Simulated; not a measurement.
# CH2 (triplet): trial inputs and their diagnosis at scale of all distances = 0.891

2 inputs are run for CH2 (triplet) as typed; the log has to tell whether the result can be used and what must change.

Computed with an electronic-structure code, Gaussian basis. Level: the settings change from run to run.

7 further runs of the same task are left out: 4 that didn't finish, 3 set aside as unsound or not needed.

**1. What is computed**

The geometry derives from a PBE0/def2-TZVP stationary point (not a proven minimum). All distances are scaled together.

3 atoms, charge 0, spin multiplicity 3.

Atoms are counted from 1 here; the program's logs count them from 0.

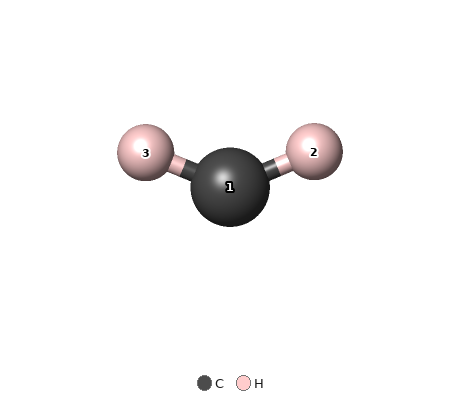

The geometry (carbon dark grey, hydrogen pink); atoms are numbered from 1 in the order of the file.

As a file:

```
C     0.00000   -0.05307    0.00000
H     0.00000    0.31622   -0.88758
H     0.00000    0.31622    0.88758
```

**2. Try 1**

The input, in.yaml:

```yaml
crystal:
  periodic: [false, false, false]
  atoms:
    - {symbol: C, position_ang: [0.000000, -0.053074, 0.000000]}
    - {symbol: H, position_ang: [0.000000, 0.316217, -0.887579]}
    - {symbol: H, position_ang: [0.000000, 0.316217, 0.887579]}
basis:
  gaussian: {orbitals: STO-3G}
magnetization: {spin_polarized: false, initial_magnetization: 2}
hamiltonian: {xc: pbe0}
correlation: {method: fic_mrcisd_q, electrons: outside_noble_gas, active_space: {window: {electrons: 4, orbitals: 4}}}
```

Run with:

```
dft run in.yaml --threads 1 --pin off --events-out ev --progress --plain --max-ram 2393MiB
```

Log:

```text
Error: invalid value for `correlation.active_space`: it starts from restricted Hartree–Fock orbitals; set hamiltonian.xc: hf without magnetization.spin_polarized
```

Wall time 0.03 s (1 thread of Arm Neoverse V1, shared host).

**Diagnosis.** The run was refused. An active space is asked on a functional's orbitals. Fix: start from Hartree-Fock.

**3. Try 2**

The input, in.yaml:

```yaml
crystal:
  periodic: [false, false, false]
  atoms:
    - {symbol: C, position_ang: [0.000000, -0.053074, 0.000000]}
    - {symbol: H, position_ang: [0.000000, 0.316217, -0.887579]}
    - {symbol: H, position_ang: [0.000000, 0.316217, 0.887579]}
basis:
  gaussian: {orbitals: cc-pVDZ}
magnetization: {spin_polarized: false, initial_magnetization: 2}
correlation: {active_space: {window: {electrons: 4, orbitals: 4}, states: [{multiplicity: 3, irrep: Sigma, weights: [1]}]}}
scf: {lower_state_search: off}
```

The command is unchanged.

Log:

```text
Functional definition: HF
  name "HF"
  cite "Fock, Z. Phys. 61, 126 (1930) doi:10.1007/BF01340294"
  parent pbe
  exchange = exact_x
  correlation = 0
these checks for a lower state are left out or cut short: stability, starts, cluster_reference, orbital_swaps, neighbouring_geometries, increment
the irreps are read with x along [1.000, -0.000, 0.000], y along [0.000, 0.000, -1.000] and z along [0.000, 1.000, 0.000] of the geometry given
408 factors; integrals over basis functions are off by at most 1.4e-7 eV
mean field evaluation 1: about -1057.8797 eV, gradient 1.0e1 eV
mean field evaluation 2: about -1057.8796 eV, gradient 1.0e1 eV
mean field evaluation 4: about -1058.4118 eV, gradient 5.3e-1 eV
mean field evaluation 8: about -1058.4154 eV, gradient 3.0e-4 eV
mean field -1058.41542287 eV, -38.8960493709 hartree, gradient 7.0e-7 eV, S^2 2.000000; 0 other end points of the search recorded, 0 dependent functions left out
reference -1058.41542287 eV, -38.8960493709 hartree; 5, 3 occupied and 19, 21 virtual orbitals, 408 factors
Error: the irrep Sigma is not accepted for these orbitals, which take A1, B1, B2, A2, or 1 to 4
```

Wall time 0.09 s (1 thread of Arm Neoverse V1, shared host).

What is wrong: The run stopped with an error. The symmetry label isn't in the molecule's group. Fix: name an irrep that the log lists.

**4. How the runs ended**

```csv
try,level,ended,cause,time
1,"MRCISD+Q(4,4)/STO-3G",refused,an active space is asked on a functional's orbitals,0.03 s
2,"CASSCF(4,4)/cc-pVDZ",stopped by an error,the symmetry label isn't in the molecule's group,0.09 s
```

1 refused, 1 stopped by an error.
